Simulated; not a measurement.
# SrO (Fm-3m): Lu_Sr-I_O, q = 0, part 2 of 2

One charge state (0) of a complex in SrO (Fm-3m), run in a cell of 54 host atoms with 1 Sr and 1 O taken out and 1 Lu and 1 I put in.

Plane-wave PAW DFT, r2SCAN; relaxation and single points of a defect supercell.

So far: The structure; Relaxation, r2SCAN.

### 3. Single point

Level of this step: plane-wave PAW DFT, r2SCAN; single point of a neutral defect supercell on the structure relaxed with r2SCAN; PAW set soft_1.

The relaxed structure is kept and the sampling changed to a 2×2×2 shifted mesh. This run also reports how far each state near the gap is spread.

The sampling is now a 2×2×2 shifted mesh.

Contents of q0.point/input.yaml:

```yaml
crystal:
  checkpoint: "../q0.relax.run"
  host: checkpoint
basis:
  ecutwfc: 500
  xc_grid: 2
hamiltonian:
  xc: r2scan
  pseudopotentials: { kind: paw, paw: { folder: soft_1 } }
kpoints:
  mp_grid: { grid: [2, 2, 2], shift: [0.5, 0.5, 0.5] }
scf:
  occupations: { method: fermi_dirac, width: 0.01 }
  max_iter: 60
output:
  forces: true
  eigenvalues: true
  charged_corrections:
    epsilon: 3.86
    static_epsilon: 21.43
    defect_position: [0.416667, 0.583333, 0.583333]
  eigenstates: { localisation: true }
  populations: true
  band_densities: [{ bands: [v1, v1] }, { bands: [c1, c1] }]
  write_density: true
  write_potential: true
  volumetric_format: npy
checkpoint:
  read: "../q0.relax.run"
  write: "../q0.point.run"
  compress: false
  write_wavefunctions: false
  write_every: 100000
```

The run is started by

```sh
> dft run input.yaml --threads 4 --pin off --max-ram 15073MiB --backend cpu --events-out ev --progress --plain --runs-dir out
```

Numbers of over 12 decimals in the logs are rounded to 6 here.

Output:

```text
[...]
crystal.checkpoint: the structure is that of <dir>, a `relax` run, at its step 12: its result, under r2scan at a charge of 0 e; 54 atoms read, 0 with a starting moment; crystal.structure_sha256 for this input is
Lu: projections on atomic orbitals take those of the free atom [Kr 4d10] 4f14 5s2 5p6 5d1 6s2, of charge +0.00 (hamiltonian.pseudopotentials.projection_atoms); the dataset's partial waves leave at most 4.6e-5 of an orbital's norm unspanned inside its sphere
[...]
Crystal: 54 atoms, lattice volume = 927.516 Å³
Basis set: ecut = 500 eV, 23505 PW (Γ), exchange–correlation on 160×160×160 points (8 copies of the dense FFT grid, shifted against one another)
Bands: 283, of which v1, the nominal top of the filled ones, is band 229 counted from 1 (228 counted from 0)
Symmetry: 1 space group operations
[...]
k-points: 4 of 8 (time reversal used)
[...]
Stability of the state it starts from, as read at its close in the unpolarized treatment: not read negative (Ritz values of 1 − χ₀K, real part plus size of imaginary part, from 1.1 to 1.1, by its mixing steps under no symmetry)
[...]
SCF iter   8: F=-129574.447193 eV  HF=-129574.447193 eV  |F-HF|=5.65e-9  |Δ(HF+E_count)|=   6.36e-9  Δρ=2.27e-6  dr2=3.46e-8  dr2_τ=5.65e-9  ethr=2.18e-11  ⟨swp⟩=16.0  Hψ=10697  notcnv=0
SCF 1 converged in 8 iterations: F = -129574.447193 eV  dr2 = 3.46e-8
[...]
SCF converged after 8 iterations
Free energy (F): -129574.447193 eV
[...]
Internal energy: -129574.445284 eV  (E = F + TS)
E sigma→0 (E₀):  -129574.446238 eV
Entropy (-TS):   -0.001909 eV (-0.035 meV/atom)
Fermi energy:    12.085056 eV
[...]
--- Forces (eV/Å), atoms counted from 1 ---
  atom   1  Sr    -0.01293763    -0.01363199    -0.02613841
  atom   2  O     -0.01742026    -0.01011568     0.00497174
  [... 8 atoms left out ...]
  atom  11  Sr     0.00372424    -0.08602598     0.11344353
  [... 3 atoms left out ...]
  atom  15  Sr    -0.01307811     0.10496820    -0.06564931
  [... 11 atoms left out ...]
  atom  27  Lu    -0.07421815     0.00334033    -0.01540767
  [... 1 atom left out ...]
  atom  29  Sr    -0.00291339    -0.09404026     0.11494182
  atom  30  O      0.02042844     0.08785548    -0.04053152
  [... 2 atoms left out ...]
  atom  33  Sr     0.00562894     0.09576937    -0.09798446
  atom  34  O      0.01280905    -0.03531801     0.09033632
  [... 1 atom left out ...]
  atom  36  I      0.01273909    -0.00426212    -0.00792704
  [... 11 atoms left out ...]
  atom  48  O      0.02967336     0.03674415    -0.06699181
  [... 3 atoms left out ...]
  atom  52  O      0.02016034    -0.06785231     0.04704597
  [... 2 atoms left out ...]
  max |Σ_I F_I| component: 1.03e-2 eV/Å
--- Band table (eV) ---
[...]
[... further k-points left out ...]
--- Löwdin populations: 54 sites ---
  site symbol       q [e]
     0     Sr      8.3273
     1      O      7.3703
  [... 8 atoms left out ...]
    10     Sr      8.3232
  [... 3 atoms left out ...]
    14     Sr      8.3232
  [... 11 atoms left out ...]
    26     Lu     24.3964
  [... 1 atom left out ...]
    28     Sr      8.3236
    29      O      7.1912
  [... 2 atoms left out ...]
    32     Sr      8.3237
    33      O      7.1904
  [... 1 atom left out ...]
    35      I     17.3741
  [... 11 atoms left out ...]
    47      O      7.1911
  [... 3 atoms left out ...]
    51      O      7.1899
  [... 2 atoms left out ...]
  spilling = 0.020106 (of n_electrons = 458.000000)
--- Band densities, each state counted as filled ---
  window                                       electrons  max residual (eV)  cut levels
  bands: [v1, v1]                               2.000000             3.4e-9           0
  bands: [c1, c1]                               2.000000             9.6e-5           0
```

Wall time 2.1 min (4 threads of Arm Neoverse V2, shared host); peak memory 6.1 GiB; 8.3 min of CPU time.

In the SCF lines HF is the Harris–Foulkes energy and dr2 the Hartree energy of the density residual, in eV; the loop may stop once dr2 is under the threshold and the program's other checks hold. Hψ counts applications of the Hamiltonian.

Under r2SCAN at a 2×2×2 shifted mesh the largest force component on this structure is 0.11 eV/Å, so it isn't at rest in these settings.

States next to the filling edge at the first k-point, on the run's own zero (eigenstates.tsv). The participation number counts the atoms that a state is spread over, of 54; bands count from 0.

```csv
spin,band,energy (eV),occupation,participation,largest share on,share
both,223,7.867,2.00,19.4,O50,0.10
both,224,7.873,2.00,12.6,O10,0.15
both,225,7.896,2.00,11.3,O28,0.14
both,226,7.952,2.00,13.6,O10,0.13
both,227,7.970,2.00,17.1,O10,0.10
both,228,12.055,1.91,47.4,Sr33,0.03
both,229,12.115,0.10,47.1,Sr13,0.03
both,230,12.221,0.00,44.1,I36,0.05
both,231,12.526,0.00,46.6,Sr29,0.04
both,232,12.537,0.00,45.6,I36,0.04
both,233,12.787,0.00,50.6,Sr49,0.03
```

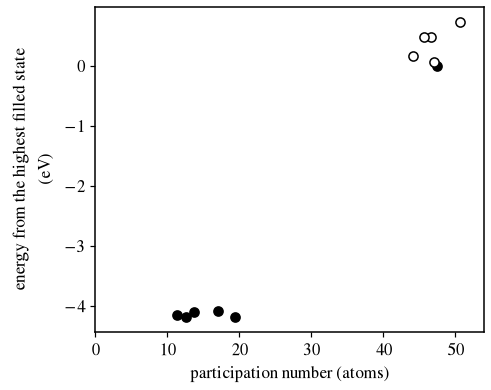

States next to the filling edge at the first k-point: energy against spread. Filled marks are occupied, open marks empty.

Under r2SCAN at the first k-point of a 2×2×2 shifted mesh, the highest filled state is spread over 47 of 54 atoms, and the lowest empty one, 0.06 eV above it, is spread over 47 of 54 atoms.

Valence electrons by atom (Löwdin), nearest atoms first, with the excess over far atoms of the same element, which can also hold differences between inequivalent host sites (the log counts sites from 0):

```csv
atom,distance from the centre (Å),electrons,excess
I36,1.23,17.374,-
Lu27,1.60,24.396,-
O52,2.68,7.190,-0.182
O48,2.69,7.191,-0.180
O30,2.69,7.191,-0.180
O34,2.69,7.190,-0.181
Sr29,3.18,8.324,-0.004
Sr11,3.18,8.323,-0.004
```

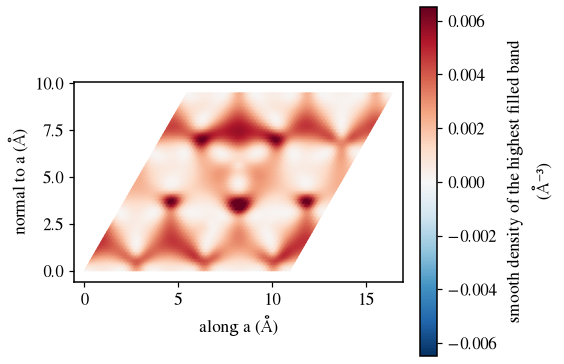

Smooth density of the highest filled band in the ac plane at fractional y = 0.583, through the centre.

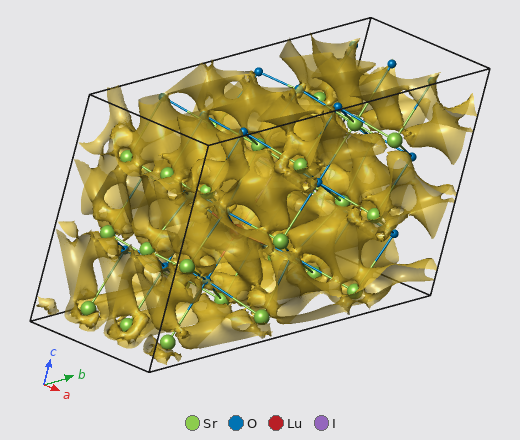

Surface of smooth density of the highest filled band = 0.003 Å⁻³, which holds about 50 % of the integral of its size.

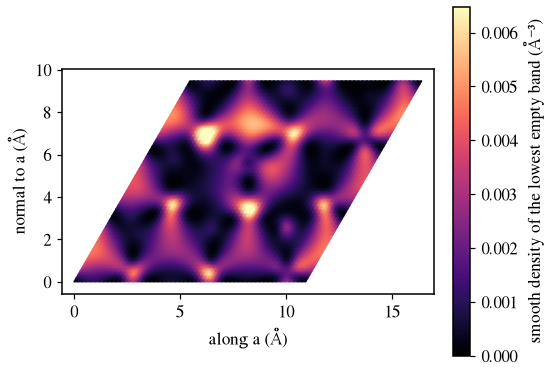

Smooth density of the lowest empty band in the ac plane at fractional y = 0.583, through the centre.

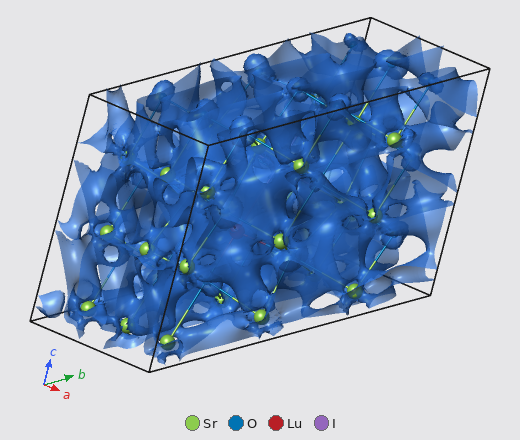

Surface of smooth density of the lowest empty band = 0.0021 Å⁻³, which holds about 70 % of the integral of its size.

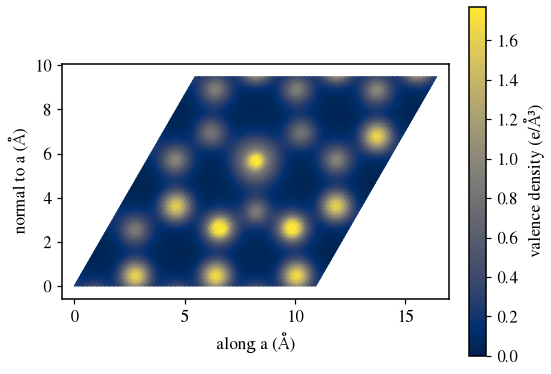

Valence density in the ac plane at fractional y = 0.583, through the centre. It is the smooth field of the valence electrons, not physical close to the nuclei.

From the caveats of place-levels on the r2SCAN run of this state at a 2×2×2 shifted mesh, each cut to its opening words:

- charge 0: its alignment with the host at atomic sites is doubtful: the cell is too small to show whether the defect's potential has decayed: take a larger one
- charge 0: the far atoms show a dipole or second moment of the defect's charge, for which the correction takes or leaves out 4.1 eV: further moments aren't read, and the [...]

### 4. Results

- charge: 0
- total moment: none, the run has no spin polarisation
- energy gained in the first finished relaxation of this state as set up: 6.06 eV, from the randomly displaced start
- largest displacement from the ideal sites: 0.32 Å
- atoms nearest to the centre: I 1.23, Lu 1.60, O 2.68, O 2.69, O 2.69, O 2.69 Å
- highest filled state at the first k-point: spread over 47 of 54 atoms
- lowest empty state at the first k-point: 0.06 eV above it, spread over 47 of 54 atoms

In words: At charge 0 the cell relaxes by 6.06 eV from its start (a figure that depends in part on that start) in its first finished relaxation; after the last one (r2SCAN) atoms stand up to 0.32 Å from the ideal sites; at the first k-point the highest filled state is spread over 47 of 54 atoms and the lowest empty one lies 0.06 eV above it. place-levels (r2SCAN) holds charge 0 at 0 μB (lowest) and 2 μB (0.34 eV over the lowest), and puts (+1/0) at 3.81 eV (no change of the lowest state) and (0/−1) at 3.80 eV (with band filling) (no change of the lowest state) above the valence top, with a gap of 3.80 eV. The energy fell by 6.062 eV from the randomly displaced start; against the sites as typed, Sr11 ends farthest off, by 0.32 Å, once the mean shift is taken out. What this leaves open: r2SCAN makes the gap too small and tends to spread out bound carriers; spin–orbit coupling, which can matter with heavy atoms, is left out; force components of up to 0.11 eV/Å remain in a run at the final settings.

[Logs are printed without paths, hosts, clocks, repeated set-up lines and the standing remarks that a program may print on its own settings, such as how far it seeks lower states.]

[Hosts, paths, dates, database ids (printed as entryN), source tags and the programs' standing remarks are cut or masked in the printed files.]

[A defect's name tells the site on which it was built; relaxed atoms can leave that site.]

[For some hosts the program warned that the k-mesh of the response run may be too coarse for force constants and the static dielectric constant; such warnings are not shown here.]
